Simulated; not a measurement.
**EuAg2Ge2: parallel and opposed starts**

Aim: find out whether EuAg2Ge2 carries moments, and which collinear order costs least.

Main program and level: unnamed code; PBEsol with U = 3.6 eV on Eu f; plane-wave spin-polarised DFT, collinear, default PAW files, self-consistent single point.

**1. Set-up**

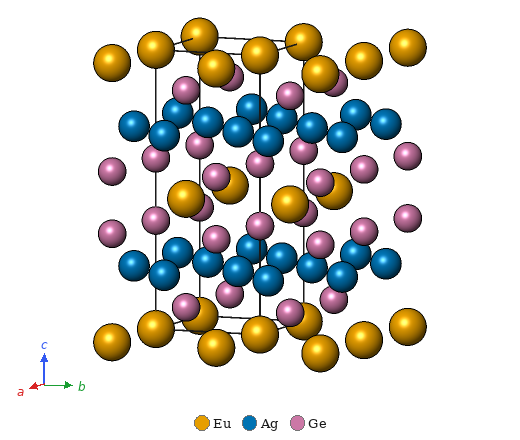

The cell as given, slightly off an axis (europium orange, silver blue, germanium pink). 2×2×1 cells are drawn. This picture shows the conventional cell, with its axes. Some periodic images of atoms are drawn too.

**2. Start 1: ferro +**

The first start has every moment pointing the same way.

File input.yaml:

```yaml
crystal:
  lattice:
    - [-2.18497737, 2.18497737, 5.44799773]
    - [2.18497737, -2.18497737, 5.44799773]
    - [2.18497737, 2.18497737, -5.44799773]
  atoms:
    - { symbol: Eu, position: [0.0, 0.0, 0.0], spin: 7.0 }
    - { symbol: Ag, position: [0.75, 0.25, 0.5] }
    - { symbol: Ag, position: [0.25, 0.75, 0.5] }
    - { symbol: Ge, position: [0.38854814, 0.38854814, 0.0] }
    - { symbol: Ge, position: [0.61145186, 0.61145186, 0.0] }
magnetization:
  spin_polarized: true
kpoints:
  mp_grid: { grid: [12, 12, 12] }
hamiltonian:
  xc: pbesol
  hubbard:
    sites: [{ species: Eu, l: f, u_eff: 3.6 }]
    projectors: ortho-atomic
scf:
  occupations: { method: fermi_dirac, width: 0.1 }
  lower_state_search: "off"
checkpoint:
  write: ground.run
  compress: false
  write_wavefunctions: false
  write_every: 100000
```

Run with:

```console
$ dft run input.yaml --threads 4 --pin off --max-ram 8192MiB --backend cpu --events-out ev --progress --plain --runs-dir out
```

Numbers of over 12 decimals in the logs are rounded to 6 here.

The program printed:

```text
basis.fft_grid_basis auto: the FFT boxes are laid along the combinations [[1, 0, 1], [0, 1, 1], [0, 0, 1]] of the cell's own vectors, 4.370, 4.370 and 6.263 Å long. The dense box has 30×30×45 points. Along the cell's own vectors, as sized, it would have 45×45×45, 2.25 times as many. Of the 16 symmetry operations that the crystal satisfies within crystal.symmetry.tolerance (time reversal apart; of a slab, those that k [...]
Engine: dft, aarch64-unknown-linux-gnu
Pseudopotentials: kind: paw
Pseudopotential: Eu, paw, valence charge 17, recommended cutoff 420 eV (normal), Eu.paw
Pseudopotential: Ag, paw, valence charge 19, recommended cutoff 420 eV (normal), Ag.paw
Pseudopotential: Ge, paw, valence charge 14, recommended cutoff 420 eV (normal), Ge.paw
Functional definition: PBEsol
  exchange = pbesol_x
  correlation = pbesol_c
Crystal: 5 atoms, lattice volume = 104.038 Å³
Basis set: ecut = 420 eV, 2083 PW (Γ), FFT grids on a1+a3, a2+a3, a3
Bands: 54, of which v1, the nominal top of the filled ones, is band 42 counted from 1 (41 counted from 0)
Symmetry: 16 space group operations
Space group: I4/mmm (ITA 139), of the structure as read, at distance tolerance 4.7e-5 Å
Magnetic group: BNS 139.531 (UNI 1191), of the structure as read, at distance tolerance 4.7e-5 Å
k-points: 163 of 1728
Non-local potential: Eu, projectors of the file, l = 0: 3, l = 1: 2, l = 2: 2, l = 3: 3
Non-local potential: Ag, projectors of the file, l = 0: 3, l = 1: 2, l = 2: 2, l = 3: 1
Non-local potential: Ge, projectors of the file, l = 0: 2, l = 1: 2, l = 2: 3, l = 3: 1
PAW form: soft (Blöchl's): semilocal exchange-correlation on the pseudo side does not see the compensation charge
PAW frozen core: Eu, regenerated for the run's functional, and the local potential with it (the file was generated under x = pbe(κ = 0.804, μ = 0.219515), c = pbe(β = 0.066725))
PAW frozen core: Ag, regenerated for the run's functional, and the local potential with it (the file was generated under x = pbe(κ = 0.804, μ = 0.219515), c = pbe(β = 0.066725))
PAW frozen core: Ge, regenerated for the run's functional, and the local potential with it (the file was generated under x = pbe(κ = 0.804, μ = 0.219515), c = pbe(β = 0.066725))
PAW one-centre angular grid: Eu, 590 points (default); XC on 64 Gauss nodes
PAW one-centre angular grid: Ag, 590 points (default); XC on 64 Gauss nodes
PAW one-centre angular grid: Ge, 590 points (default); XC on 64 Gauss nodes
Initial density: superposition of atomic densities (chi_scale 0.1, normalization cell)
Starting moments: Σ|m| = 7 μB on 1 of 5 sites
Initial wavefunctions: pseudopotential atomic-orbital guess
Functional: x = pbesol(κ = 0.804, μ = 0.123457), c = pbesol(β = 0.046)
SCF iter   1: F=—  HF=-32218.282878 eV  |F-HF|=—  |Δ(HF+E_count)|=         —  Δρ=2.07e-1 (↑2.07e-1 ↓1.57e-1)  dr2=1.60e1  dr2_m=2.97e1  M=7.359 μB ∫|m|=7.591 μB  β_m=1.00  ethr=3.10e-3  ⟨swp⟩=6.0  Hψ=56727  notcnv=0  defer=16
preconditioner: auto → Kerker (q_TF=auto, 2.627 Å⁻¹)  [metal: Δε(μ)=0.009 eV  Ē_g=14.880 eV  σ=0.100 eV  W_gap=0.02  n_scr=32 (ndim 8)  ℏωp=29.4 eV  f_vac=0.000  D(μ)=1.83/eV (n_scr^D=10)]
spin=Collinear: Kerker preconditioning applied to the charge; magnetization (m = ρ↑ − ρ↓) channel mixes plain (no charge-response kernel on spin).
SCF iter   2: F=—  HF=-32210.146618 eV  |F-HF|=—  |Δ(HF+E_count)|=    8.14e0  Δρ=4.02e-2 (↑4.02e-2 ↓2.30e-2)  dr2=3.57e0  dr2_m=5.62e-1  M=7.108 μB ∫|m|=7.310 μB  β_m=1.00  ethr=3.10e-3  ⟨swp⟩=3.5  Hψ=44219  notcnv=0  defer=391
SCF iter   3: F=—  HF=-32212.072514 eV  |F-HF|=—  |Δ(HF+E_count)|=    1.93e0  Δρ=1.09e-2 (↑1.09e-2 ↓8.42e-3)  dr2=5.46e-1  dr2_m=9.03e-3  M=7.025 μB ∫|m|=7.178 μB  β_m=1.00  ethr=3.10e-3  ⟨swp⟩=3.0  Hψ=30720  notcnv=0  defer=1375
SCF iter   4: F=—  HF=-32214.573756 eV  |F-HF|=—  |Δ(HF+E_count)|=    2.50e0  Δρ=1.13e-2 (↑1.13e-2 ↓6.15e-3)  dr2=2.29e-1  dr2_m=2.60e-2  M=6.949 μB ∫|m|=7.076 μB  β_m=0.30  ethr=6.58e-4  ⟨swp⟩=3.6  Hψ=34829  notcnv=0  defer=1610
SCF iter   5: F=—  HF=-32216.430014 eV  |F-HF|=—  |Δ(HF+E_count)|=    1.86e0  Δρ=4.39e-3 (↑2.23e-3 ↓4.39e-3)  dr2=3.87e-2  dr2_m=3.52e-3  M=7.003 μB ∫|m|=7.126 μB  β_m=1.00  ethr=2.76e-4  ⟨swp⟩=2.2  Hψ=33363  notcnv=0  defer=1573
SCF iter   6: F=—  HF=-32217.177974 eV  |F-HF|=—  |Δ(HF+E_count)|=   7.48e-1  Δρ=2.66e-3 (↑2.66e-3 ↓2.44e-3)  dr2=2.60e-2  dr2_m=1.90e-4  M=6.998 μB ∫|m|=7.114 μB  β_m=1.00  ethr=4.66e-5  ⟨swp⟩=2.2  Hψ=25874  notcnv=0  defer=1573
SCF iter   7: F=—  HF=-32217.564658 eV  |F-HF|=—  |Δ(HF+E_count)|=   3.87e-1  Δρ=2.46e-2 (↑2.46e-2 ↓1.20e-3)  dr2=6.22e-1  dr2_m=1.46e-1  M=6.784 μB ∫|m|=6.905 μB  β_m=0.30  ethr=3.13e-5  ⟨swp⟩=2.7  Hψ=30915  notcnv=0  defer=1573
SCF iter   8: F=—  HF=-32217.619194 eV  |F-HF|=—  |Δ(HF+E_count)|=   5.45e-2  Δρ=2.44e-3 (↑2.44e-3 ↓1.90e-3)  dr2=1.81e-2  dr2_m=3.70e-4  M=6.947 μB ∫|m|=7.062 μB  β_m=1.00  ethr=3.13e-5  ⟨swp⟩=2.4  Hψ=30328  notcnv=0  defer=1564
SCF iter   9: F=—  HF=-32217.682356 eV  |F-HF|=—  |Δ(HF+E_count)|=   6.32e-2  Δρ=2.61e-3 (↑2.61e-3 ↓1.68e-3)  dr2=1.91e-2  dr2_m=2.27e-4  M=6.945 μB ∫|m|=7.060 μB  β_m=0.30  ethr=2.18e-5  ⟨swp⟩=2.0  Hψ=23108  notcnv=0  defer=1563
SCF iter  10: F=—  HF=-32217.709826 eV  |F-HF|=—  |Δ(HF+E_count)|=   2.75e-2  Δρ=2.38e-3 (↑2.38e-3 ↓1.13e-3)  dr2=1.34e-3  dr2_m=2.90e-3  M=6.979 μB ∫|m|=7.093 μB  β_m=1.00  ethr=2.18e-5  ⟨swp⟩=2.1  Hψ=23950  notcnv=0  defer=1563
SCF iter  11: F=—  HF=-32217.722348 eV  |F-HF|=—  |Δ(HF+E_count)|=   1.25e-2  Δρ=9.51e-4 (↑9.51e-4 ↓1.96e-4)  dr2=9.81e-4  dr2_m=1.72e-4  M=6.979 μB ∫|m|=7.092 μB  β_m=1.00  ethr=1.61e-6  ⟨swp⟩=2.0  Hψ=23907  notcnv=0  defer=1563
SCF iter  12: F=—  HF=-32217.732176 eV  |F-HF|=—  |Δ(HF+E_count)|=   9.83e-3  Δρ=1.26e-4 (↑1.25e-4 ↓1.26e-4)  dr2=2.32e-5  dr2_m=1.26e-5  M=6.975 μB ∫|m|=7.088 μB  β_m=0.30  ethr=1.18e-6  ⟨swp⟩=2.0  Hψ=25726  notcnv=0  defer=1563
Mixer restart at iter 12: flushing history
spin-set hold released at iteration 12 (site moments contracting): the magnetisation degrees of freedom join the quasi-Newton model from the next iteration; the mixer history was flushed
SCF iter  13: F=—  HF=-32217.737176 eV  |F-HF|=—  |Δ(HF+E_count)|=   5.00e-3  Δρ=2.16e-4 (↑2.16e-4 ↓1.66e-4)  dr2=1.59e-4  dr2_m=7.53e-6  M=6.977 μB ∫|m|=7.089 μB  β_m=0.65  ethr=2.80e-8  ⟨swp⟩=2.5  Hψ=30900  notcnv=0  defer=1563
SCF iter  14: F=—  HF=-32217.742879 eV  |F-HF|=—  |Δ(HF+E_count)|=   5.70e-3  Δρ=1.83e-3 (↑1.83e-3 ↓1.33e-4)  dr2=2.76e-3  dr2_m=8.88e-4  M=6.967 μB ∫|m|=7.078 μB  β_m=0.45  ethr=2.80e-8  ⟨swp⟩=3.1  Hψ=39442  notcnv=0  defer=1563
SCF iter  15: F=—  HF=-32217.742256 eV  |F-HF|=—  |Δ(HF+E_count)|=   6.23e-4  Δρ=2.65e-4 (↑2.65e-4 ↓1.07e-4)  dr2=1.70e-5  dr2_m=3.26e-5  M=6.975 μB ∫|m|=7.087 μB  β_m=0.72  ethr=2.80e-8  ⟨swp⟩=2.7  Hψ=29410  notcnv=0  defer=1563
SCF iter  16: F=—  HF=-32217.742262 eV  |F-HF|=—  |Δ(HF+E_count)|=   6.37e-6  Δρ=1.36e-4 (↑1.36e-4 ↓3.16e-5)  dr2=8.25e-6  dr2_m=6.49e-6  M=6.975 μB ∫|m|=7.087 μB  β_m=0.86  ethr=2.05e-8  ⟨swp⟩=2.0  Hψ=24592  notcnv=0  defer=1563
SCF iter  17: F=—  HF=-32217.742262 eV  |F-HF|=—  |Δ(HF+E_count)|=   3.29e-8  Δρ=1.57e-5 (↑1.57e-5 ↓7.38e-6)  dr2=5.48e-7  dr2_m=1.94e-8  M=6.975 μB ∫|m|=7.087 μB  β_m=0.87  ethr=9.94e-9  ⟨swp⟩=2.0  Hψ=24453  notcnv=0  defer=1563
SCF iter  18: F=-32217.742262 eV  HF=-32217.742262 eV  |F-HF|=2.91e-8  |Δ(HF+E_count)|=   6.73e-8  Δρ=4.41e-6 (↑4.41e-6 ↓1.80e-6)  dr2=4.37e-8  dr2_m=4.14e-9  M=6.976 μB ∫|m|=7.087 μB  ethr=1.20e-10  ⟨swp⟩=9.6  Hψ=75763  notcnv=0
SCF 1 converged in 18 iterations: F = -32217.742262 eV  dr2 = 4.37e-8
  greatest PAW one-centre occupation: 1.001 electrons in one spin orbital (limit 2), on the Ag atom at site 2 (counted from 0), in its partial waves of l = 0
SCF converged after 18 iterations
Magnetization: 6.9756 μB (44.9878 up, 38.0122 down)
Absolute magnetization: 7.0870 μB (∫|ρ↑−ρ↓|, with the PAW one-centre terms)
Spin contamination: 0.0813 ħ² per cell (⟨S²⟩ above its minimum at these occupations)
Per-site moments (μB) at R_I (Å): [(6.869731, 1.369535), (-0.00571842, 1.095502), (-0.00571842, 1.095502), (-0.012448, 1.001863), (-0.012448, 1.001863)]
Free energy (F): -32217.742262 eV
Harris-Foulkes:  -32217.742262 eV  (|F-HF|=2.91e-8)
Internal energy: -32217.688570 eV  (E = F + TS)
E sigma→0 (E₀):  -32217.715416 eV
Entropy (-TS):   -0.053692 eV (-10.738 meV/atom)
Fermi energy:    13.113158 eV
--- Per-component energies (eV) ---
  E_band       = -774.800789
  E_kinetic    = 1628.408994
  E_local      = -11592.583792  (includes V_loc(G=0)·N_el)
  E_nonlocal   = 1482.079329
  E_hartree    = 5096.474620
  E_xc         = -694.142248
  E_vxc        = -801.822813  (∫ρ·V_xc dr)
  E_hubbard    = 0.209049  (on-site DFT+U / exact-exchange correction)
  E_vhub       = -12.006368  (the Hubbard potential's part of the band-sum identity)
  E_paw        = -17914.466821  (= ΣΔE_a)
  E_vpaw       = -1671.829274  (= ΣTr[D̂ρ^β])
  E_aug_tail   = 0.001066  (compensation charges beyond the density's cutoff)
  E_ewald      = -10226.736950
  E_core_change = 3.068182  (= ΣΔE_core)
  E_smearing   = -0.053692  (= −TS)
  E_closure    = 0.000000  (closes the sum)
  Σ components = -32217.742262   (vs F -32217.742262, Δ=0.00e0)
Occupation matrices written to <dir>
```

Run time: 54 s. Hardware: 4 threads of Arm Neoverse V1, shared host; peak memory 1.6 GiB.

The column dr2 measures how far the density is from self-consistency, as an energy; F and HF (Harris–Foulkes) agree once it is small.

Site moment by atom:

```
atom  site moment (μB)
 Eu1              6.87
 Ag2             -0.01
 Ag3             -0.01
 Ge4             -0.01
 Ge5             -0.01
```

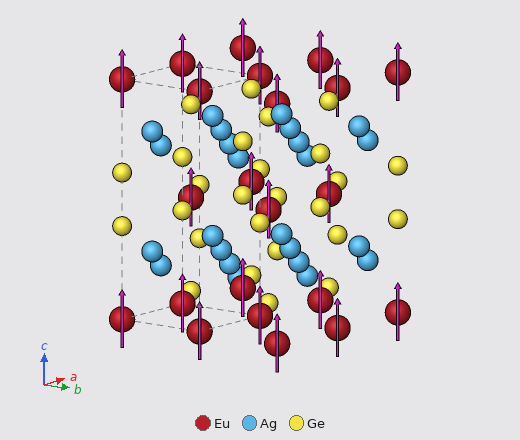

Site moment as arrows, the longest 6.87 μB. Up and down stand for the sign. Arrows give size and sign along the axis of quantisation, drawn up and down the page. 2×2×1 conventional cells are drawn. Some periodic images of atoms are drawn too.

The run ends ferromagnetic, with moments up to 6.87 μB.

**3. Start 2: antiferro q=(0,0,1/2) +−**

Wavevectors q are in fractions of the reciprocal vectors of the first cell as typed.

Opposed moments come next; the k mesh has the same density, so that energies compare.

This order needs a doubled cell of 10 atoms.

input.yaml, the sections that differ from step 2:

```yaml
crystal:
  lattice:
    - [-2.18497737, 2.18497737, 5.44799773]
    - [2.18497737, -2.18497737, 5.44799773]
    - [4.36995474, 4.36995474, -10.89599546]
  atoms:
    - { symbol: Eu, position: [0.0, 0.0, 0.0], spin: 7.0 }
    - { symbol: Eu, position: [0.0, 0.0, 0.5], spin: -7.0 }
    - { symbol: Ag, position: [0.75, 0.25, 0.25] }
    - { symbol: Ag, position: [0.75, 0.25, 0.75] }
    - { symbol: Ag, position: [0.25, 0.75, 0.25] }
    - { symbol: Ag, position: [0.25, 0.75, 0.75] }
    - { symbol: Ge, position: [0.38854814, 0.38854814, 0.0] }
    - { symbol: Ge, position: [0.38854814, 0.38854814, 0.5] }
    - { symbol: Ge, position: [0.61145186, 0.61145186, 0.0] }
    - { symbol: Ge, position: [0.61145186, 0.61145186, 0.5] }
kpoints:
  mp_grid: { grid: [12, 12, 6] }
# magnetization, hamiltonian, scf, checkpoint: as in step 2
```

The program printed:

```text
[...]
Crystal: 10 atoms, lattice volume = 208.075 Å³
Basis set: ecut = 420 eV, 4113 PW (Γ)
Bands: 108, of which v1, the nominal top of the filled ones, is band 83 counted from 1 (82 counted from 0)
Symmetry: 8 space group operations
[...]
k-points: 154 of 864
[...]
Starting moments: Σ|m| = 14 μB on 2 of 10 sites
Starting magnetic order: antiferromagnet; a translation exchanges its spin sublattices: spin-degenerate at every k-point
[...]
SCF iter   1: F=—  HF=-64436.656518 eV  |F-HF|=—  |Δ(HF+E_count)|=         —  Δρ=1.84e-1 (↑1.84e-1 ↓1.84e-1)  dr2=3.22e1  dr2_m=5.94e1  M=0.000 μB ∫|m|=15.055 μB  β_m=1.00  ethr=3.10e-3  ⟨swp⟩=5.4  Hψ=52080  notcnv=0  defer=431
[...]
SCF iter  18: F=-64435.488750 eV  HF=-64435.488750 eV  |F-HF|=2.16e-8  |Δ(HF+E_count)|=   3.79e-8  Δρ=2.81e-6 (↑2.81e-6 ↓2.81e-6)  dr2=4.54e-8  dr2_m=5.91e-9  M=0.000 μB ∫|m|=14.149 μB  ethr=6.02e-11  ⟨swp⟩=11.6  Hψ=87442  notcnv=0
SCF 1 converged in 18 iterations: F = -64435.488750 eV  dr2 = 4.54e-8
[...]
SCF converged after 18 iterations
Magnetization: 0.0000 μB (83.0000 up, 83.0000 down)
Absolute magnetization: 14.1566 μB (∫|ρ↑−ρ↓|, with the PAW one-centre terms)
[...]
Per-site moments (μB) at R_I (Å): [(6.872873, 1.369535), (-6.872873, 1.369535), (4.0099203328665e-17, 1.095502), (-1.6642145116408712e-16, 1.095502), (-1.0518667083356353e-16, 1.095502), (-2.236659986600289e-16, 1.095502), (0.00275749, 1.001863), (-0.00275749, 1.001863), (0.00275749, 1.001863), (-0.00275749, 1.001863)]
Free energy (F): -64435.488750 eV
[...]
Internal energy: -64435.382023 eV  (E = F + TS)
E sigma→0 (E₀):  -64435.435387 eV
Entropy (-TS):   -0.106726 eV (-10.673 meV/atom)
Fermi energy:    13.115314 eV
[...]
Occupation matrices written to <dir>
```

Elapsed: 1.7 min, on 4 threads; peak memory 4.7 GiB; 6.9 min of CPU time.

Site moment by atom:

```
atom  site moment (μB)
 Eu1              6.87
 Eu2             -6.87
 Ag3              0.00
 Ag4              0.00
 Ag5              0.00
 Ag6              0.00
 Ge7              0.00
 Ge8              0.00
 Ge9              0.00
Ge10              0.00
```

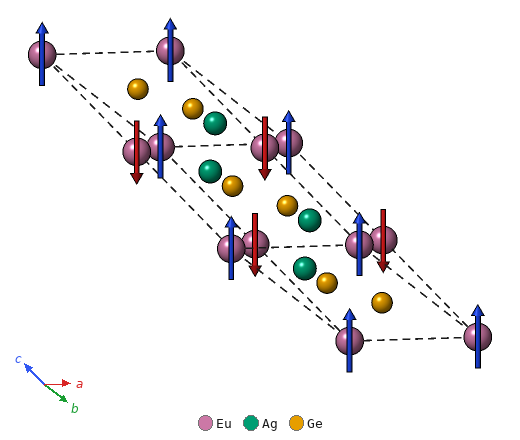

Site moment as arrows, the longest 6.87 μB. Up and down stand for the sign. Arrows give size and sign along the axis of quantisation, drawn up and down the page. The two directions have two colours. Some periodic images of atoms are drawn too.

The run ends antiferromagnetic, with moments up to 6.87 μB, 0.423 meV an atom below the first run in free energy.

(Continued in part 2 of 2.)

[Logs and program files are shortened in this print: banners, set-up blocks, solver, clock and traceback lines can be left out without a mark of their own.]

[Logs are printed without paths, hosts, clocks, repeated set-up lines and the standing remarks that a program may print on its own settings, such as how far it seeks lower states.]

[Hosts, paths, dates, database ids (printed as entryN), source tags and the programs' standing remarks are cut or masked in the printed files.]

[Where a cell is said to come from a database of computed structures, the database is the Materials Project.]
